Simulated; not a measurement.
# Band structure of CdF₂

CdF₂ in the cubic space group Fm3̄m, a = 5.481 Å. These bands were taken from a PBE calculation by the program (a plane-wave cutoff of 420 eV and 8 × 8 × 8 k-points). Dots are the computed points. Zero is the top of the valence band.

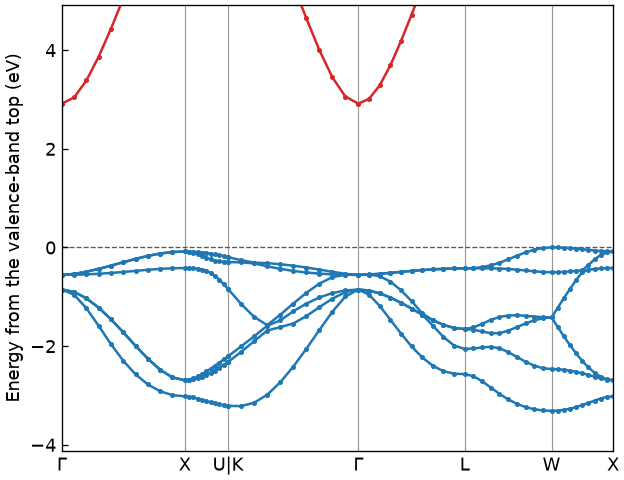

## Read from the plot

1. Where on the path is the highest filled state?
2. Where does the lowest empty state lie?
3. Is the gap on this path direct, and how large is it?

## Answers

1. At W.
2. At Γ.
3. Indirect, 2.91 eV; the smallest vertical gap is 3.47 eV.

Gaps from PBE tend to fall short of measured ones, often by a third or more. The run leaves out spin–orbit coupling, which splits some of these bands by up to a few tenths of an eV.

Run time: 1.1 s on 1 × NVIDIA GB200 (shared by up to 2 runs) with 24 threads of Arm Neoverse V2, shared host (SCF and bands, PBE, CdF2, 3 atoms, k-mesh 8×8×8, cutoff 420 eV).
